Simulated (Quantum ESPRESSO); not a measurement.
# CaMn2P2: orders under uniaxial strain, part 2 of 2

Wanted: the trend of the moments of CaMn2P2 with uniaxial strain.

Quantum ESPRESSO 7.5; PBEsol; plane waves with GBRV 1.5 PBEsol potentials, no spin-orbit coupling.

So far, absolute magnetization (μB): step 2 (factor along z 0.94, ferro ++) 3.58; step 3 (antiferromagnetic, Kohn–Sham states 34, start moments [0.0 …) 4.37; step 5 (cell volume +12.8 %, value 1.06 factor) 4.84.

## Step 6: What a mistake does

As a test, an input with a fault in it is run.

Input file pw.in:

```
&CONTROL
  calculation = 'scf'
  prefix = 'pwscf'
  outdir = './tmp'
  pseudo_dir = './pseudo'
  disk_io = 'nowf'
  tprnfor = .true.
  tstress = .true.
/
&SYSTEM
  ibrav = 0
  nat = 5
  ntyp = 3
  ecutwfc = 40
  ecutrho = 280
  nbnd = 38
  occupations = 'smearing'
  smearing = 'fd'
  degauss = 0.07349864
  nspin = 2
  starting_magnetization(1) = 0
  starting_magnetization(2) = 0.2333
  starting_magnetization(3) = 0
/
&ELECTRONS
  conv_thr = 1d-08
  electron_maxstep = 60
  mixing_beta = 0.3
/
ATOMIC_SPECIES
Ca     40.0780 ca_pbesol_v1.uspp.F.UPF
Mn     54.9380 mn_pbesol_v1.5.uspp.F.UPF
P      30.9738 p_pbesol_v1.5.uspp.F.UPF
CELL_PARAMETERS angstrom
   3.7945547274    0.0000000000    0.0000000000
  -1.8972773637    3.2861807900    0.0000000000
   0.0000000000    0.0000000000    6.7817440000
ATOMIC_POSITIONS crystal
Ca      0.0000000000    0.0000000000    0.0000000000
Mn      0.3333333300    0.6666666700    0.6166500000
Mn      0.6666666700    0.3333333300    0.3833500000
P       0.6666666700    0.3333333300    0.7180050000
P       0.3333333300    0.6666666700    0.2819950000
K_POINTS automatic
8 8 4 0 0 0
```

Launch:

```bash
OMP_NUM_THREADS=1 mpirun -n 2 pw.x -nk 2 -in pw.in > pw.out
```

What it wrote:

```text
[banner, memory and clock lines left out]
Program PWSCF v.7.5 starts

     Message from routine setup:
     using ibrav=0 with symmetry is DISCOURAGED, use correct ibrav instead

     bravais-lattice index     =            0
     lattice parameter (alat)  =       7.1707  a.u.
     unit-cell volume          =     570.6769 (a.u.)^3
     number of atoms/cell      =            5
     number of atomic types    =            3
     number of electrons       =        50.00
     number of Kohn-Sham states=           38
     kinetic-energy cutoff     =      40.0000  Ry
     charge density cutoff     =     280.0000  Ry
     scf convergence threshold =      1.0E-08
     mixing beta               =       0.3000
     number of iterations used =            8  plain     mixing
     Exchange-correlation= SLA  PW   PSX  PSC
                           (   1   4  10   8   0   0   0)

     [... lines left out ...]
     PseudoPot. # 1 for Ca read from file:
     ca_pbesol_v1.uspp.F.UPF
     Pseudo is Ultrasoft + core correction, Zval = 10.0

     PseudoPot. # 2 for Mn read from file:
     mn_pbesol_v1.5.uspp.F.UPF
     Pseudo is Ultrasoft + core correction, Zval = 15.0

     PseudoPot. # 3 for P  read from file:
     p_pbesol_v1.5.uspp.F.UPF
     Pseudo is Ultrasoft + core correction, Zval =  5.0

     atomic species   valence    mass     pseudopotential
     Ca               10.00    40.07800     Ca( 1.00)
     Mn               15.00    54.93800     Mn( 1.00)
     P                 5.00    30.97380     P ( 1.00)

     Starting magnetic structure
     atomic species   magnetization
     Ca              0.000
     Mn              0.233
     P               0.000

     12 Sym. Ops., with inversion, found

   Cartesian axes

     site n.     atom                  positions (alat units)
         1        Ca     tau(   1) = (   0.0000000   0.0000000   0.0000000  )
         2        Mn     tau(   2) = (  -0.0000000   0.5773503   1.1020957  )
         3        Mn     tau(   3) = (   0.5000000   0.2886751   0.6851348  )
         4        P      tau(   4) = (   0.5000000   0.2886751   1.2832404  )
         5        P      tau(   5) = (  -0.0000000   0.5773503   0.5039901  )

     number of k points=    35  Fermi-Dirac smearing, width (Ry)=  0.0735

     Dense  grid:    44991 G-vectors     FFT dimensions: (  40,  40,  72)

     Smooth grid:    19485 G-vectors     FFT dimensions: (  30,  30,  54)

     Check: negative core charge=   -0.000031
     Generating pointlists ...
     new r_m :   0.3161 (alat units)  2.2669 (a.u.) for type    1
     new r_m :   0.2467 (alat units)  1.7691 (a.u.) for type    2
     new r_m :   0.2467 (alat units)  1.7691 (a.u.) for type    3

     Initial potential from superposition of free atoms

     starting charge      48.9944, renormalised to      50.0000
     Starting wfcs are   44 randomized atomic wfcs

     Self-consistent Calculation

     iteration #  1     ecut=    40.00 Ry     beta= 0.30
     Davidson diagonalization with overlap
     ethr =  1.00E-02,  avg # of iterations =  3.7

     total energy              =    -528.15601345 Ry
     estimated scf accuracy    <       1.92846717 Ry

     total magnetization       =     3.67 Bohr mag/cell
     absolute magnetization    =     3.95 Bohr mag/cell

     [... further iterations left out ...]

     iteration # 15     ecut=    40.00 Ry     beta= 0.30
     Davidson diagonalization with overlap
     ethr =  8.13E-11,  avg # of iterations =  4.1

     Magnetic moment per site  (integrated on atomic sphere of radius R)
     atom   1 (R=0.316)  charge=  8.4030  magn=  0.0000
     atom   2 (R=0.247)  charge= 12.8623  magn= -0.0000
     atom   3 (R=0.247)  charge= 12.8623  magn= -0.0000
     atom   4 (R=0.247)  charge=  2.6829  magn= -0.0000
     atom   5 (R=0.247)  charge=  2.6829  magn= -0.0000

     End of self-consistent calculation

     [... lines left out ...]
     the Fermi energy is    10.9189 ev

!    total energy              =    -528.74536744 Ry
     estimated scf accuracy    <          2.6E-09 Ry
     smearing contrib. (-TS)   =      -0.97154700 Ry
     internal energy E=F+TS    =    -527.77382044 Ry

     The total energy is F=E-TS. E is the sum of the following terms:
     one-electron contribution =    -340.00862956 Ry
     hartree contribution      =     188.65407161 Ry
     xc contribution           =     -76.24815485 Ry
     ewald contribution        =    -300.17110763 Ry

     total magnetization       =     0.00 Bohr mag/cell
     absolute magnetization    =     0.00 Bohr mag/cell

     convergence has been achieved in  15 iterations

     Forces acting on atoms (cartesian axes, Ry/au):

     atom    1 type  1   force =     0.00000000   -0.00000000    0.00000000
     atom    2 type  2   force =     0.00000000    0.00000000    0.01355660
     atom    3 type  2   force =     0.00000000    0.00000000   -0.01355660
     atom    4 type  3   force =     0.00000000    0.00000000    0.00874196
     atom    5 type  3   force =     0.00000000    0.00000000   -0.00874196

     Total force =     0.022812     Total SCF correction =     0.000127

     Computing stress (Cartesian axis) and pressure

          total   stress  (Ry/bohr**3)                   (kbar)     P=       32.53
   0.00021457  -0.00000000   0.00000000           31.56       -0.00        0.00
   0.00000000   0.00021457   0.00000000            0.00       31.56        0.00
  -0.00000000  -0.00000000   0.00023420           -0.00       -0.00       34.45
```

It took 80 s on 2 MPI ranks of Intel Xeon 6975P-C (Granite Rapids), shared host; peak memory 0.4 GiB.

Convergence was reached, yet the input spoils the result.

The fault in the input: a smearing of electronvolts.

Side by side:

| quantity | this run | same start on sound input | difference |
| --- | --- | --- | --- |
| largest moment (μB) | 0 | 1.8286 | -1.83 |
| magnetization (μB) | 0 | 3.798 | -3.80 |
| absolute magnetization (μB) | 0 | 4.298 | -4.30 |

The two runs differ clearly in the largest moment: 0 μB against 1.83 μB.

## Step 7: All points

The runs not shown differ from these in the moved quantity alone.

States, by row:

| c axis | ferro ++ | antiferro +- | no spin polarisation |
| --- | --- | --- | --- |
| 0.94 | ferromagnetic | antiferromagnetic | non-magnetic |
| 0.97 | ferromagnetic | antiferromagnetic | non-magnetic |
| 1 | ferromagnetic | antiferromagnetic | non-magnetic |
| 1.03 | ferromagnetic | antiferromagnetic | non-magnetic |
| 1.06 | ferromagnetic | antiferromagnetic | non-magnetic |

The largest site moment by c axis:

| c axis (factor) | ferro ++ (μB) | antiferro +- (μB) |
| --- | --- | --- |
| 0.9400 | 1.47 | 1.80 |
| 0.9700 | 1.67 | 2.06 |
| 1.0000 | 1.83 | 2.30 |
| 1.0300 | 1.96 | 2.50 |
| 1.0600 | 2.07 | 2.65 |

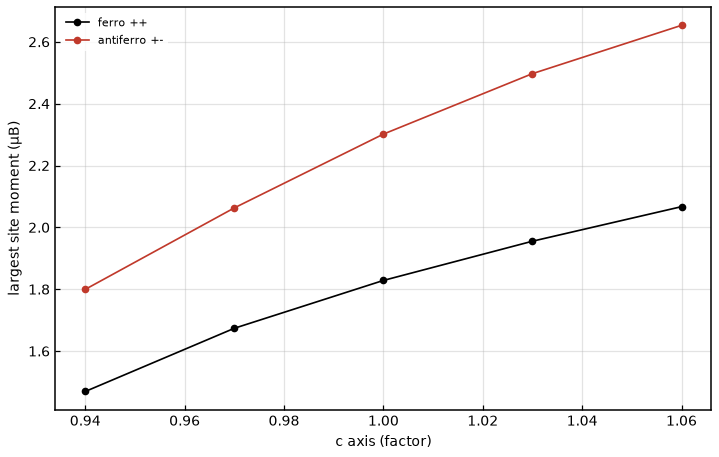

Largest site moment against c axis.

Energy less that of the parallel start against c axis; values in meV a seeded atom:

| c axis (factor) | antiferro +- | no spin polarisation |
| --- | --- | --- |
| 0.9400 | -12.3 | 76.1 |
| 0.9700 | -7.11 | 119 |
| 1.0000 | -7.95 | 162 |
| 1.0300 | -16.2 | 203 |
| 1.0600 | -30.7 | 243 |

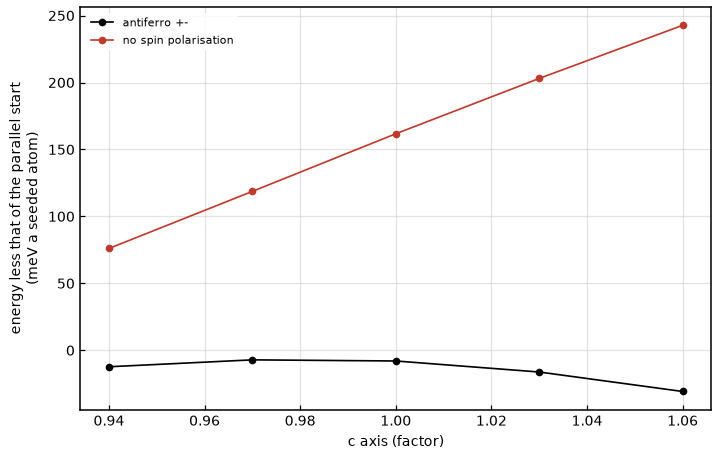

Energy less that of the parallel start against c axis.

Table of energy over the lowest by c axis; values in meV an atom:

| c axis (factor) | ferro ++ | antiferro +- | no spin polarisation |
| --- | --- | --- | --- |
| 0.9400 | 24.2 | 19.3 | 54.6 |
| 0.9700 | 2.84 | 0 | 50.3 |
| 1.0000 | 7.45 | 4.27 | 72.1 |
| 1.0300 | 32.7 | 26.3 | 114 |
| 1.0600 | 73.8 | 61.5 | 171 |

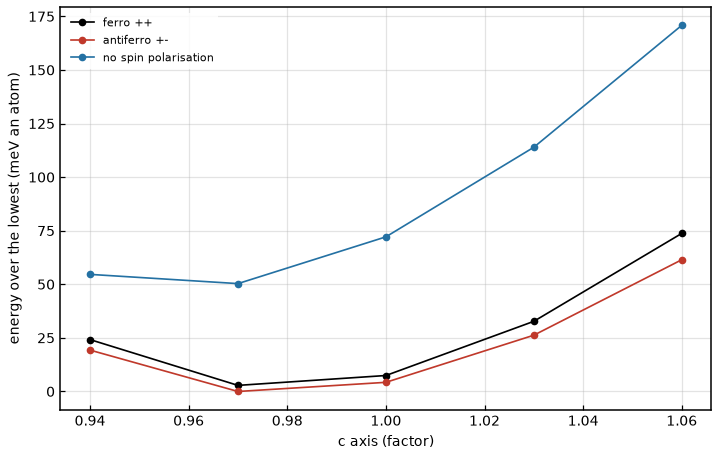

Energy over the lowest, plotted against c axis.

## Step 8: Results

| Property | Result |
| --- | --- |
| moment, parallel start | 1.47 to 2.07 μB |
| states met from these starts | antiferromagnetic and ferromagnetic |

What this shows: The moment of the parallel start goes from 1.47 μB at 0.94 to 2.07 μB at 1.06. The net moment of the cell goes from 3.1 to 4.31 μB. The radius of the spheres follows the nearest distance, so part of the change of the site moments is the spheres'. The largest moment of the start antiferro +- lies between 1.80 and 2.65 μB. The start antiferro +- lies under the parallel one at every finished point, by 7.11 to 30.7 meV a seeded atom. Energies are free energies at an electronic temperature of 1160 K, which lowers moments and differences where the moments are itinerant.

[Logs and program files are shortened in this print: banners, set-up blocks, solver, clock and traceback lines can be left out without a mark of their own.]

[Logs are printed without paths, hosts, clocks, repeated set-up lines and the standing remarks that a program may print on its own settings, such as how far it seeks lower states.]

[Hosts, paths, dates, database ids (printed as entryN), source tags and the programs' standing remarks are cut or masked in the printed files.]

[Where a cell is said to come from a database of computed structures, the database is the Materials Project.]
